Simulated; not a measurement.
**Molecular dynamics, with input and output: C$_{3}$H$_{8}$OZn (part 1 of 2)**

- system: C$_{3}$H$_{8}$OZn, SMILES CC(C)[O][ZnH]
- method: RKS PBE/def2-SVP

The geometry comes from this level: PBE0-D4/def2-TZVP.

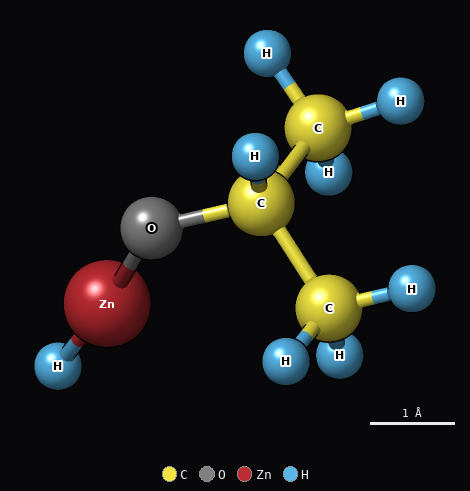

Fig. 1: The starting structure (ball-and-stick view, seen at a tilt). Sticks mark near contacts.

## Input file
```yaml
crystal:
  periodic: [false, false, false]
  atoms:
    - {symbol: C, position_ang: [-1.270519, -0.580032, -0.318901]}
    - {symbol: C, position_ang: [-0.184214, -0.180892, 0.665054]}
    - {symbol: C, position_ang: [1.150847, -0.810025, 0.305423]}
    - {symbol: O, position_ang: [-0.080161, 1.210527, 0.776277]}
    - {symbol: Zn, position_ang: [0.338086, 2.372388, -0.499679]}
    - {symbol: H, position_ang: [-2.216150, -0.103389, -0.053461]}
    - {symbol: H, position_ang: [-0.998499, -0.264157, -1.333788]}
    - {symbol: H, position_ang: [-1.420593, -1.662969, -0.336281]}
    - {symbol: H, position_ang: [-0.475875, -0.551766, 1.659471]}
    - {symbol: H, position_ang: [1.920504, -0.496107, 1.013140]}
    - {symbol: H, position_ang: [1.459597, -0.497601, -0.699868]}
    - {symbol: H, position_ang: [1.096646, -1.902088, 0.313185]}
    - {symbol: H, position_ang: [0.680320, 3.466101, -1.490571]}
basis:
  gaussian: {orbitals: def2-SVP}
hamiltonian: {xc: {name: PBE}}
md: {timestep: 1 fs, n_steps: 20, ensemble: nvt_langevin, temperature: 300, initial_velocities: maxwell_boltzmann, friction: 0.01, seed: 708}
```

Hardware: 4 threads of Arm Neoverse V2, 23 GiB of memory available, shared host.

Run as:
```bash
dft run in.yaml --threads 4 --pin off --events-out ev --progress --plain --max-ram 11315MiB
```

## The program's output
```
Functional definition: PBE
  name "PBE"
  cite "Perdew, Burke & Ernzerhof, Phys. Rev. Lett. 77, 3865 (1996) doi:10.1103/PhysRevLett.77.3865"
  parent pbe
  parameter kappa = 0.804
  parameter beta = 0.06672455060314922
  exchange = pbe_x(kappa = kappa, mu = beta*pi^2/3)
  correlation = pbe_c(beta = beta)
1439 factors; their error is unknown
mean field evaluation 1: about -53667.1211 eV, gradient 8.8e1 eV
mean field evaluation 2: about -53540.0443 eV, gradient 2.3e2 eV
mean field evaluation 4: about -53682.9087 eV, gradient 1.6e1 eV
mean field evaluation 8: about -53683.3538 eV, gradient 2.0e-1 eV
mean field evaluation 16: about -53683.2849 eV, gradient 5.4e-4 eV
mean field -53683.28487056 eV, -1972.8243311555 hartree, gradient 3.4e-5 eV, S^2 0.000000; 0 other end points of the search recorded, 0 dependent functions left out
the calculation of the forces begins
reference -53683.28491801 eV, -1972.8243328995 hartree; 32, 32 occupied and 95, 95 virtual orbitals, 1439 factors
md step     0: t =     0.00 fs  T =   276.9 K  F+E_penalty+E_count = -53683.28487056 eV  E_kin = 0.465336 eV  (29 SCF iters)
these checks for a lower state are left out or cut short: starts, cluster_reference, orbital_swaps, neighbouring_geometries, increment
1439 factors; their error is unknown
mean field -53683.27749345 eV, -1972.8240600520 hartree, gradient 1.7e-5 eV, S^2 0.000000; 0 other end points of the search recorded, 0 dependent functions left out
[... from here on the field's lines of each further geometry are left out, up to the last ...]
md step     1: t =     1.00 fs  T =   258.6 K  F+E_penalty+E_count = -53683.27749345 eV  E_kin = 0.434507 eV  (30 SCF iters)
md step     2: t =     2.00 fs  T =   229.8 K  F+E_penalty+E_count = -53683.21529434 eV  E_kin = 0.386231 eV  (31 SCF iters)
md step     3: t =     3.00 fs  T =   167.9 K  F+E_penalty+E_count = -53683.14015608 eV  E_kin = 0.282089 eV  (31 SCF iters)
md step     4: t =     4.00 fs  T =   162.6 K  F+E_penalty+E_count = -53683.08982596 eV  E_kin = 0.273286 eV  (31 SCF iters)
md step     5: t =     5.00 fs  T =   162.6 K  F+E_penalty+E_count = -53683.06955534 eV  E_kin = 0.273290 eV  (31 SCF iters)
md step     6: t =     6.00 fs  T =   156.1 K  F+E_penalty+E_count = -53683.06596507 eV  E_kin = 0.262332 eV  (31 SCF iters)
md step     7: t =     7.00 fs  T =   169.8 K  F+E_penalty+E_count = -53683.05502605 eV  E_kin = 0.285382 eV  (31 SCF iters)
md step     8: t =     8.00 fs  T =   186.8 K  F+E_penalty+E_count = -53683.03702333 eV  E_kin = 0.313943 eV  (31 SCF iters)
md step     9: t =     9.00 fs  T =   192.4 K  F+E_penalty+E_count = -53683.04361846 eV  E_kin = 0.323228 eV  (31 SCF iters)
md step    10: t =    10.00 fs  T =   220.2 K  F+E_penalty+E_count = -53683.08056615 eV  E_kin = 0.369994 eV  (31 SCF iters)
md step    11: t =    11.00 fs  T =   237.7 K  F+E_penalty+E_count = -53683.11602690 eV  E_kin = 0.399427 eV  (31 SCF iters)
md step    12: t =    12.00 fs  T =   220.0 K  F+E_penalty+E_count = -53683.12050414 eV  E_kin = 0.369704 eV  (31 SCF iters)
md step    13: t =    13.00 fs  T =   216.9 K  F+E_penalty+E_count = -53683.09472100 eV  E_kin = 0.364543 eV  (31 SCF iters)
md step    14: t =    14.00 fs  T =   198.7 K  F+E_penalty+E_count = -53683.06080305 eV  E_kin = 0.333943 eV  (31 SCF iters)
md step    15: t =    15.00 fs  T =   190.2 K  F+E_penalty+E_count = -53683.04542560 eV  E_kin = 0.319601 eV  (31 SCF iters)
md step    16: t =    16.00 fs  T =   189.3 K  F+E_penalty+E_count = -53683.04350540 eV  E_kin = 0.318120 eV  (31 SCF iters)
md step    17: t =    17.00 fs  T =   188.0 K  F+E_penalty+E_count = -53683.03627471 eV  E_kin = 0.315876 eV  (31 SCF iters)
md step    18: t =    18.00 fs  T =   179.7 K  F+E_penalty+E_count = -53683.02409812 eV  E_kin = 0.302013 eV  (31 SCF iters)
md step    19: t =    19.00 fs  T =   193.1 K  F+E_penalty+E_count = -53683.03182447 eV  E_kin = 0.324492 eV  (32 SCF iters)
the calculation of the forces begins
reference -53683.05965371 eV, -1972.8160545893 hartree; 32, 32 occupied and 95, 95 virtual orbitals, 1439 factors
1439 factors; their error is unknown
mean field evaluation 192: about -53683.1286 eV, gradient 1.9e-1 eV
mean field -53683.05960627 eV, -1972.8160528456 hartree, gradient 2.7e-5 eV, S^2 0.000000; 1 other end points of the search recorded, 0 dependent functions left out
the calculation of the forces begins
reference -53683.05965371 eV, -1972.8160545893 hartree; 32, 32 occupied and 95, 95 virtual orbitals, 1439 factors
md step    20: t =    20.00 fs  T =   221.3 K  F+E_penalty+E_count = -53683.05960627 eV  E_kin = 0.371902 eV  (31 SCF iters)
```

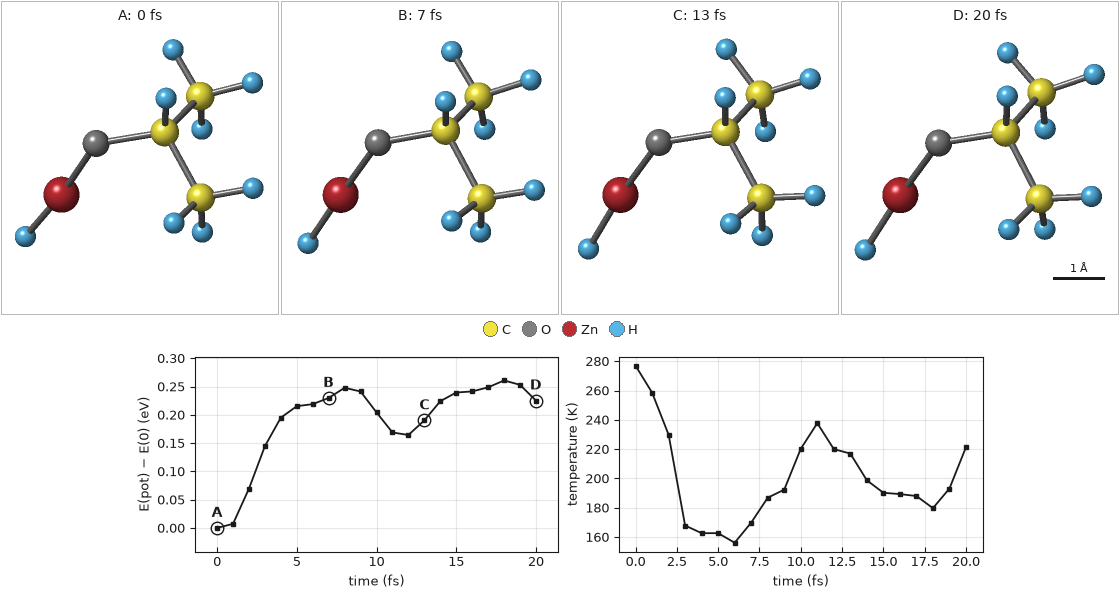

Fig. 2: Frames of the molecular dynamics (ball-and-stick, seen at a tilt) above the curves, on which the letters mark them. The trajectory kept here has 21 frames over 20 fs. The temperature starts at 277 K, ranges from 156 to 277 K and averages 205 K over the second half. The potential energy ends 0.225 eV above its first value. After an unweighted best fit of the last frame on the first, the root-mean-square displacement is 0.14 Å, and H13 has moved furthest (0.29 Å).

```
Total energy: -53683.05965371 eV, -1972.8160545893 hartree
Atom 0 at    -1.287193    -0.556271    -0.413142 Å, force    -0.192694     0.609102    -0.317851 eV/Å
Atom 1 at    -0.265894    -0.191626     0.639530 Å, force     1.487201    -0.619396     0.089637 eV/Å
Atom 2 at     1.154043    -0.852776     0.421271 Å, force    -2.222606    -0.627073    -1.302321 eV/Å
Atom 3 at    -0.062999     1.188938     0.683106 Å, force    -0.301254     0.065904     0.815687 eV/Å
Atom 4 at     0.367712     2.388003    -0.530884 Å, force    -0.279871    -0.089385    -0.404236 eV/Å
Atom 5 at    -2.209053     0.056595    -0.329011 Å, force     0.028812    -0.066986     0.203322 eV/Å
Atom 6 at    -0.863421    -0.331868    -1.397442 Å, force     0.275101     0.325996    -0.593669 eV/Å
Atom 7 at    -1.564989    -1.598765    -0.498276 Å, force    -0.223581    -0.977891     0.370627 eV/Å
Atom 8 at    -0.576350    -0.554748     1.645394 Å, force    -0.361783     0.212763     0.149087 eV/Å
Atom 9 at     1.795083    -0.374292     1.114117 Å, force     1.258647     0.516665     1.155272 eV/Å
Atom 10 at     1.448903    -0.585796    -0.607125 Å, force     0.332796     0.085400    -0.259877 eV/Å
Atom 11 at     1.179917    -1.967246     0.488457 Å, force    -0.035647     0.259754     0.202690 eV/Å
Atom 12 at     0.407798     3.460137    -1.575987 Å, force     0.234879     0.305148    -0.108368 eV/Å
Dipole moment:     0.080191    -0.000429    -0.134424 e Å
```

## Trajectory as extended XYZ (Å, eV, eV/Å), 16 of the 21 frames kept, from step=0 to step=20
```
13
Properties=species:S:1:pos:R:3:forces:R:3 step=0 time_fs=0.0 energy=-53683.28487 temperature=276.9
C    -1.2705   -0.5800   -0.3189    0.1123  -0.0180   0.1685
C    -0.1842   -0.1809    0.6651    0.1006   0.1755  -0.3258
C     1.1508   -0.8100    0.3054   -0.1805   0.0086   0.0927
O    -0.0802    1.2105    0.7763   -0.0520   0.2879   0.3185
Zn    0.3381    2.3724   -0.4997    0.0585   0.0518  -0.2173
H    -2.2161   -0.1034   -0.0535   -0.4893   0.2440   0.1184
H    -0.9985   -0.2642   -1.3338    0.1311   0.1701  -0.4852
H    -1.4206   -1.6630   -0.3363   -0.1170  -0.5500  -0.0383
H    -0.4759   -0.5518    1.6595   -0.1541  -0.2142   0.5191
H     1.9205   -0.4961    1.0131    0.4072   0.1590   0.3494
H     1.4596   -0.4976   -0.6999    0.1501   0.1688  -0.4806
H     1.0966   -1.9021    0.3132    0.0217  -0.5628  -0.0023
H     0.6803    3.4661   -1.4906    0.0115   0.0795  -0.0171
13
Properties=species:S:1:pos:R:3:forces:R:3 step=1 time_fs=1.0 energy=-53683.27749 temperature=258.6
C    -1.2718   -0.5823   -0.3218    0.2482  -0.1577  -0.3177
C    -0.1786   -0.1860    0.6677   -0.5920   0.3266  -0.1298
C     1.1397   -0.8059    0.3093    0.8248   0.1784   0.7606
O    -0.0759    1.2060    0.7709   -0.0776   0.3303   0.3798
Zn    0.3390    2.3741   -0.4997    0.0328   0.0006  -0.2154
H    -2.2171   -0.1012   -0.0480   -0.3691   0.2120   0.0520
H    -0.9856   -0.2484   -1.3533   -0.1107  -0.1199   0.1916
H    -1.4338   -1.6792   -0.3317   -0.0137  -0.0447  -0.1105
H    -0.5069   -0.5563    1.6656    0.0955  -0.0889   0.1880
H     1.9338   -0.4872    1.0306   -0.2154  -0.0572  -0.2079
H     1.4625   -0.5126   -0.6956    0.1041   0.1883  -0.5256
H     1.0815   -1.8890    0.3445    0.0479  -0.8744  -0.0429
H     0.6670    3.4606   -1.5000    0.0251   0.1067  -0.0221
13
Properties=species:S:1:pos:R:3:forces:R:3 step=3 time_fs=3.0 energy=-53683.14016 temperature=167.9
C    -1.2745   -0.5877   -0.3310    0.2421  -0.3759  -0.6099
C    -0.1688   -0.1946    0.6717   -2.0527   0.5859   0.3306
C     1.1213   -0.7972    0.3196    2.2423  -0.6201   1.1235
O    -0.0681    1.1970    0.7607   -0.1167   0.4527   0.4601
Zn    0.3411    2.3771   -0.5007   -0.0108  -0.0803  -0.2313
H    -2.2224   -0.0939   -0.0332    0.0248   0.0275  -0.1629
H    -0.9623   -0.2249   -1.3807   -0.4468  -0.4829   0.9373
H    -1.4556   -1.7122   -0.3300    0.1608   0.8251  -0.2159
H    -0.5675   -0.5601    1.6812    0.6189   0.1246  -0.4908
H     1.9459   -0.4735    1.0513   -0.7943  -0.2459  -0.6941
H     1.4668   -0.5354   -0.6942   -0.0632   0.1360  -0.3075
H     1.0549   -1.8904    0.3954    0.1512  -0.4829  -0.1300
H     0.6405    3.4487   -1.5235    0.0443   0.1361  -0.0090
13
Properties=species:S:1:pos:R:3:forces:R:3 step=4 time_fs=4.0 energy=-53683.08983 temperature=162.6
C    -1.2757   -0.5911   -0.3380    0.1058  -0.2656  -0.3427
C    -0.1666   -0.1977    0.6721   -2.5706   0.7095   0.3985
C     1.1158   -0.7925    0.3257    2.5174  -1.3017   0.8901
O    -0.0642    1.1926    0.7559   -0.1367   0.5679   0.4651
Zn    0.3422    2.3785   -0.5017   -0.0302  -0.1067  -0.2477
H    -2.2252   -0.0891   -0.0272    0.2342  -0.0867  -0.2755
H    -0.9573   -0.2192   -1.3800   -0.4734  -0.5079   0.8681
H    -1.4653   -1.7173   -0.3335    0.2002   0.9111  -0.2459
H    -0.5918   -0.5539    1.6829    0.7857   0.1223  -0.6237
H     1.9400   -0.4701    1.0521   -0.7271  -0.2079  -0.6176
H     1.4702   -0.5413   -0.6966   -0.1787   0.0665  -0.0756
H     1.0430   -1.8989    0.4175    0.2231  -0.0370  -0.2037
H     0.6267    3.4434   -1.5371    0.0504   0.1363   0.0106
13
Properties=species:S:1:pos:R:3:forces:R:3 step=5 time_fs=5.0 energy=-53683.06956 temperature=162.6
C    -1.2767   -0.5944   -0.3455   -0.0366  -0.0919   0.0770
C    -0.1670   -0.2000    0.6721   -2.8583   0.7942   0.3170
C     1.1126   -0.7885    0.3333    2.4203  -1.9318   0.4320
O    -0.0610    1.1884    0.7511   -0.1544   0.7206   0.4532
Zn    0.3434    2.3801   -0.5032   -0.0505  -0.1273  -0.2698
H    -2.2248   -0.0843   -0.0245    0.3509  -0.1605  -0.3534
H    -0.9576   -0.2196   -1.3725   -0.4073  -0.4347   0.5773
H    -1.4753   -1.7144   -0.3392    0.2110   0.7920  -0.2548
H    -0.6100   -0.5451    1.6788    0.8571   0.0662  -0.5971
H     1.9240   -0.4668    1.0473   -0.3994  -0.0877  -0.3205
H     1.4734   -0.5457   -0.6985   -0.2887  -0.0080   0.1660
H     1.0313   -1.9073    0.4382    0.3020   0.3478  -0.2725
H     0.6123    3.4385   -1.5532    0.0537   0.1212   0.0457
```

Run time: the run behind this (13 atoms in its input) took 38 s (wall time) on 4 threads of Arm Neoverse V2. The machine was shared, and the program was a development build.
